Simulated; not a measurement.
# BHO (singlet): wave-function methods side by side at distance B1–H3 = 1.276 Å, 6-31G, part 2 of 2

Gaussian basis; 6-31G, core rule «outside noble gas», up to 2 orbitals frozen.

## Step 9: CASSCF and MRCISD+Q, 2 electrons in 2 orbitals

File in.yaml:

```yaml
crystal:
  periodic: [false, false, false]
  atoms:
    - {symbol: B, position_ang: [0.000000, 0.000000, -0.026013]}
    - {symbol: O, position_ang: [0.000000, 0.000000, -1.223974]}
    - {symbol: H, position_ang: [0.000000, 0.000000, 1.249987]}
basis:
  gaussian: {orbitals: 6-31G}
correlation: {method: fic_mrcisd_q, electrons: outside_noble_gas, active_space: {window: {electrons: 2, orbitals: 2}}}
```

Run with:

```console
> dft run in.yaml --threads 1 --pin off --events-out ev --progress --plain --max-ram 2393MiB
```

Log, cut to the lines that bear on the results:

```text
Functional definition: HF
  name "HF"
  cite "Fock, Z. Phys. 61, 126 (1930) doi:10.1007/BF01340294"
  parent pbe
[...]
233 factors; integrals over basis functions are off by at most 2.2e-4 eV
[...]
mean field -2724.18043347 eV, -100.1117844141 hartree, gradient 1.3e-6 eV, S^2 0.000000; 0 other end points of the search recorded, 0 dependent functions left out
reference -2724.18043347 eV, -100.1117844141 hartree; 7, 7 occupied and 13, 13 virtual orbitals, 233 factors
state -2724.81264767 eV, -100.1350178575 hartree
contracted CI cycle   1: correlation 0.00000000 eV, 0.0000000000 hartree, residual 1.92e1 eV
contracted CI cycle   2: correlation -4.12440274 eV, -0.1515690052 hartree, residual 4.23e0 eV
contracted CI cycle   3: correlation -4.43498832 eV, -0.1629828146 hartree, residual 1.30e0 eV
contracted CI cycle   4: correlation -4.46304905 eV, -0.1640140273 hartree, residual 3.72e-1 eV
contracted CI cycle   5: correlation -4.46556152 eV, -0.1641063589 hartree, residual 1.26e-1 eV
contracted CI cycle   6: correlation -4.46582828 eV, -0.1641161622 hartree, residual 4.37e-2 eV
contracted CI cycle   7: correlation -4.46586174 eV, -0.1641173917 hartree, residual 1.46e-2 eV
contracted CI cycle   8: correlation -4.46586597 eV, -0.1641175473 hartree, residual 6.04e-3 eV
contracted CI cycle   9: correlation -4.46586668 eV, -0.1641175733 hartree, residual 2.36e-3 eV
contracted CI cycle  10: correlation -4.46586677 eV, -0.1641175768 hartree, residual 6.70e-4 eV
state -2724.81264767 eV, -100.1350178575 hartree; corrected -2729.60844812 eV, -100.3112602732 hartree
Total energy: -2729.60844812 eV, -100.3112602732 hartree
```

Run time: 0.3 s. Hardware: 1 thread of Arm Neoverse V1, shared host.

From the report: 4 determinants; active occupations 1.96, 0.04.

## Step 10: CASSCF and NEVPT2, 2 electrons in 2 orbitals

in.yaml: that of step 9 with these lines changed.

```diff
@@ -8,2 +8,2 @@
   gaussian: {orbitals: 6-31G}
-correlation: {method: fic_mrcisd_q, electrons: outside_noble_gas, active_space: {window: {electrons: 2, orbitals: 2}}}
+correlation: {method: sc_nevpt2, electrons: outside_noble_gas, active_space: {window: {electrons: 2, orbitals: 2}}}
```

The command is unchanged.

Log:

```text
Functional definition: HF
  name "HF"
  cite "Fock, Z. Phys. 61, 126 (1930) doi:10.1007/BF01340294"
  parent pbe
  exchange = exact_x
  correlation = 0
233 factors; integrals over basis functions are off by at most 2.2e-4 eV
mean field evaluation 1: about -2720.4527 eV, gradient 4.0e1 eV
mean field evaluation 2: about -2720.4569 eV, gradient 4.0e1 eV
mean field evaluation 4: about -2724.1563 eV, gradient 1.9e0 eV
mean field evaluation 8: about -2724.1804 eV, gradient 8.7e-5 eV
mean field -2724.18043347 eV, -100.1117844141 hartree, gradient 1.3e-6 eV, S^2 0.000000; 0 other end points of the search recorded, 0 dependent functions left out
reference -2724.18043347 eV, -100.1117844141 hartree; 7, 7 occupied and 13, 13 virtual orbitals, 233 factors
state -2724.81264767 eV, -100.1350178575 hartree
state -2724.81264767 eV, -100.1350178575 hartree; corrected -2729.46251748 eV, -100.3058974213 hartree
Total energy: -2729.46251748 eV, -100.3058974213 hartree
```

It took 0.18 s on 1 thread of Arm Neoverse V1, shared host.

From the report: 4 determinants; active occupations 1.96, 0.04.

## Step 11: CASSCF and MRCISD+Q, 10 electrons in 9 orbitals

in.yaml: that of step 10 with these lines changed.

```diff
@@ -8,2 +8,2 @@
   gaussian: {orbitals: 6-31G}
-correlation: {method: sc_nevpt2, electrons: outside_noble_gas, active_space: {window: {electrons: 2, orbitals: 2}}}
+correlation: {method: fic_mrcisd_q, electrons: outside_noble_gas, active_space: {window: {electrons: 10, orbitals: 9}, shells: [{species: B, l: s, shell: 2}, {species: B, l: p, shell: 2}, {species: H, l: s, shell: 1}, {species: O, l: s, shell: 2}, {species: O, l: p, shell: 2}]}}
```

The command is unchanged.

Log, cut to the lines that bear on the results:

```text
Functional definition: HF
  name "HF"
  cite "Fock, Z. Phys. 61, 126 (1930) doi:10.1007/BF01340294"
  parent pbe
[...]
385 factors; integrals over basis functions are off by at most 1.3e-7 eV
[...]
mean field -2724.18054182 eV, -100.1117883959 hartree, gradient 1.3e-6 eV, S^2 0.000000; 0 other end points of the search recorded, 0 dependent functions left out
reference -2724.18054182 eV, -100.1117883959 hartree; 7, 7 occupied and 13, 13 virtual orbitals, 385 factors
state -2728.03911294 eV, -100.2535882694 hartree
contracted CI cycle   1: correlation 0.00000000 eV, 0.0000000000 hartree, residual 1.16e1 eV
contracted CI cycle   2: correlation -1.53582619 eV, -0.0564405715 hartree, residual 2.56e0 eV
contracted CI cycle   3: correlation -1.61312996 eV, -0.0592814325 hartree, residual 6.14e-1 eV
contracted CI cycle   4: correlation -1.61749123 eV, -0.0594417064 hartree, residual 1.42e-1 eV
contracted CI cycle   5: correlation -1.61771911 eV, -0.0594500807 hartree, residual 3.46e-2 eV
contracted CI cycle   6: correlation -1.61773191 eV, -0.0594505510 hartree, residual 9.44e-3 eV
contracted CI cycle   7: correlation -1.61773286 eV, -0.0594505862 hartree, residual 2.10e-3 eV
contracted CI cycle   8: correlation -1.61773291 eV, -0.0594505881 hartree, residual 5.25e-4 eV
state -2728.03911294 eV, -100.2535882694 hartree; corrected -2729.69369775 eV, -100.3143931393 hartree
Total energy: -2729.69369775 eV, -100.3143931393 hartree
Checks for a lower state left out: starts, orbital_swaps
```

It took 4.4 s on 1 thread of Arm Neoverse V1, shared host; peak memory 0.32 GiB.

From the report: 4,076 determinants; active occupations 2.00, 1.98, 1.97, 1.95, 1.95, 0.05, 0.05, 0.03, 0.02.

## Step 12: CASSCF and NEVPT2, 10 electrons in 9 orbitals

File in.yaml:

```yaml
crystal:
  periodic: [false, false, false]
  atoms:
    - {symbol: B, position_ang: [0.000000, 0.000000, -0.026013]}
    - {symbol: O, position_ang: [0.000000, 0.000000, -1.223974]}
    - {symbol: H, position_ang: [0.000000, 0.000000, 1.249987]}
basis:
  gaussian: {orbitals: 6-31G}
correlation: {method: sc_nevpt2, electrons: outside_noble_gas, active_space: {window: {electrons: 10, orbitals: 9}, shells: [{species: B, l: s, shell: 2}, {species: B, l: p, shell: 2}, {species: H, l: s, shell: 1}, {species: O, l: s, shell: 2}, {species: O, l: p, shell: 2}]}}
```

Same command.

Log:

```text
Functional definition: HF
  name "HF"
  cite "Fock, Z. Phys. 61, 126 (1930) doi:10.1007/BF01340294"
  parent pbe
  exchange = exact_x
  correlation = 0
385 factors; integrals over basis functions are off by at most 1.3e-7 eV
mean field evaluation 1: about -2720.4527 eV, gradient 4.0e1 eV
mean field evaluation 2: about -2720.4570 eV, gradient 4.0e1 eV
mean field evaluation 4: about -2724.1565 eV, gradient 1.9e0 eV
mean field evaluation 8: about -2724.1805 eV, gradient 8.7e-5 eV
mean field -2724.18054182 eV, -100.1117883959 hartree, gradient 1.3e-6 eV, S^2 0.000000; 0 other end points of the search recorded, 0 dependent functions left out
reference -2724.18054182 eV, -100.1117883959 hartree; 7, 7 occupied and 13, 13 virtual orbitals, 385 factors
state -2728.03911294 eV, -100.2535882694 hartree
state -2728.03911294 eV, -100.2535882694 hartree; corrected -2729.31576792 eV, -100.3005044743 hartree
Total energy: -2729.31576792 eV, -100.3005044743 hartree
Checks for a lower state left out: starts, orbital_swaps
```

Run time: 3 s. Hardware: 1 thread of Arm Neoverse V1, shared host.

From the report: 4,076 determinants; active occupations 2.00, 1.98, 1.97, 1.95, 1.95, 0.05, 0.05, 0.03, 0.02.

## Step 13: Full CI

File in.yaml:

```yaml
crystal:
  periodic: [false, false, false]
  atoms:
    - {symbol: B, position_ang: [0.000000, 0.000000, -0.026013]}
    - {symbol: O, position_ang: [0.000000, 0.000000, -1.223974]}
    - {symbol: H, position_ang: [0.000000, 0.000000, 1.249987]}
basis:
  gaussian: {orbitals: 6-31G}
correlation: {method: fci, electrons: outside_noble_gas}
```

Launched as before.

Log:

```text
Functional definition: HF
  name "HF"
  cite "Fock, Z. Phys. 61, 126 (1930) doi:10.1007/BF01340294"
  parent pbe
  exchange = exact_x
  correlation = 0
385 factors; integrals over basis functions are off by at most 1.3e-7 eV
mean field evaluation 1: about -2720.4527 eV, gradient 4.0e1 eV
mean field evaluation 2: about -2720.4570 eV, gradient 4.0e1 eV
mean field evaluation 4: about -2724.1565 eV, gradient 1.9e0 eV
mean field evaluation 8: about -2724.1805 eV, gradient 8.7e-5 eV
mean field -2724.18054182 eV, -100.1117883959 hartree, gradient 1.3e-6 eV, S^2 0.000000; 0 other end points of the search recorded, 0 dependent functions left out
2 core orbitals not correlated: weight in the atoms' cores, before any rotation towards them, 1.000 or more for the frozen orbitals, at most 0.000 for the correlated occupied ones
reference -2724.18054182 eV, -100.1117883959 hartree; 5, 5 occupied and 13, 13 virtual orbitals, 385 factors
state -2729.71859864 eV, -100.3153082303 hartree
Total energy: -2729.71859864 eV, -100.3153082303 hartree
```

Wall time 99 s (1 thread of Arm Neoverse V1, shared host); peak memory 1.2 GiB.

From the report: 18,367,552 determinants, symmetry A1.

## Step 14: Natural occupations

Natural occupations of the FCI state about the gap (report; correlated orbitals 1 to 10): 1.987, 1.972, 1.963, 1.940, 1.940, 0.056, 0.056, 0.035, 0.016, 0.013. The count of effectively unpaired electrons, Σ n²(2 − n)², is 0.07; a single determinant of this spin has 0.

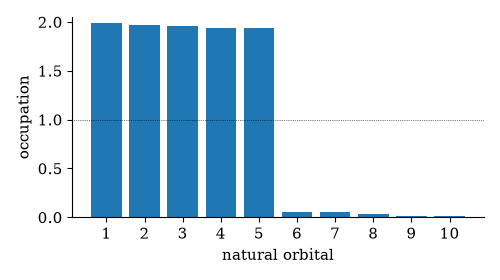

Natural occupations of the FCI state.

## Step 15: All levels against the top one

The yardstick is full CI for this spin, exact in this basis with these frozen cores. Rows without a time come out of other runs: HF, MP2 and CCSD of CCSD(T), CCSDT of CCSDT(Q), CASSCF and MRCISD of the multireference runs.

Differences are taken before rounding.

| method | energy from the lowest RHF (meV) | from FCI (meV) | time |
| --- | --- | --- | --- |
| RHF | 0.0 | +5538.2 |  |
| RMP2 | -5277.3 | +260.8 |  |
| CISD | -4994.9 | +543.3 | 0.45 s |
| RCCSD | -5324.4 | +213.7 |  |
| RCCSD(T) | -5507.5 | +30.6 | 0.18 s |
| BCCD(T) | -5510.9 | +27.3 | 0.21 s |
| RCCSDT | -5523.8 | +14.4 |  |
| CISDTQ | -5505.2 | +32.9 | 2.3 s |
| RCCSDT(Q) | -5542.1 | -4.0 | 0.69 s |
| RCCSDTQ | -5538.2 | 0.0 | 7 s |
| CASSCF pair | -632.2 | +4906.0 |  |
| NEVPT2 pair | -5282.1 | +256.1 | 0.18 s |
| MRCISD pair | -5098.1 | +440.1 |  |
| MRCISD+Q pair | -5428.0 | +110.2 | 0.3 s |
| CASSCF valence | -3858.7 | +1679.5 |  |
| NEVPT2 valence | -5135.3 | +402.8 | 3 s |
| MRCISD valence | -5476.4 | +61.8 |  |
| MRCISD+Q valence | -5513.3 | +24.9 | 4.4 s |
| FCI | -5538.2 | 0 | 99 s |

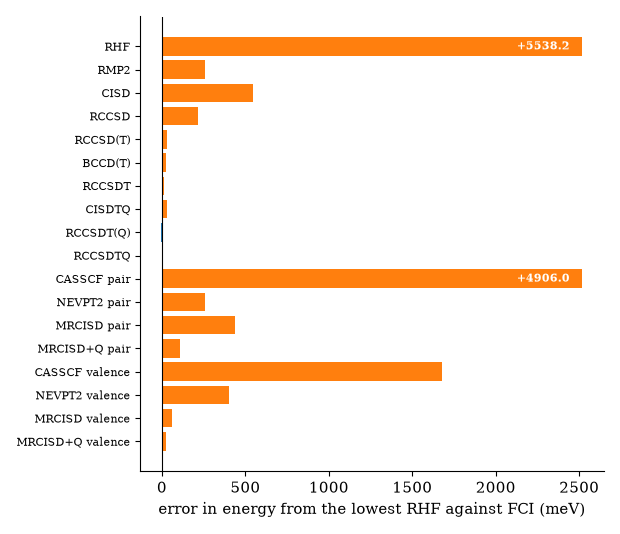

How far each level lands from FCI. Bars with a number in them are cut short.

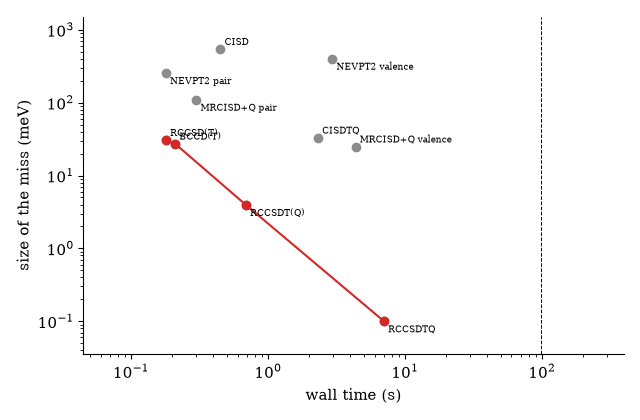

Miss against cost. Red marks the levels that no quicker level drawn beats (of those quicker than the yardstick), and the dashed line is the time of FCI. Misses under 0.1 meV are drawn at that value. Times are from a shared host. Runs this short are mostly start-up, so their order is noise.

## Step 16: Summary of results

This closing draws on all 2 parts.

| quantity | value |
| --- | --- |
| FCI below the RHF energy | -5.5382 eV |
| RMP2 from FCI | +260.8 meV |
| RCCSD from FCI | +213.7 meV |
| RCCSD(T) from FCI | +30.6 meV |
| RCCSDT(Q) from FCI | -4.0 meV |
| NEVPT2 pair from FCI | +256.1 meV |
| MRCISD+Q pair from FCI | +110.2 meV |
| NEVPT2 valence from FCI | +402.8 meV |
| levels within 1 kcal/mol (43 meV) | RCCSD(T), BCCD(T), RCCSDT, CISDTQ, RCCSDT(Q), RCCSDTQ, MRCISD+Q valence |
| T1 diagnostic | 0.024 |
| effectively unpaired electrons | 0.07 |

In words: RCCSD(T) misses by +30.6 meV, 0.6 % of the correlation energy. RCCSDT(Q) falls below full CI, which methods that aren't variational can do. One determinant dominates. Of the multireference levels listed MRCISD+Q valence comes nearest in total energy (+24.9 meV), which doesn't show that its space is the better one. These misses are within one basis, not against nature.
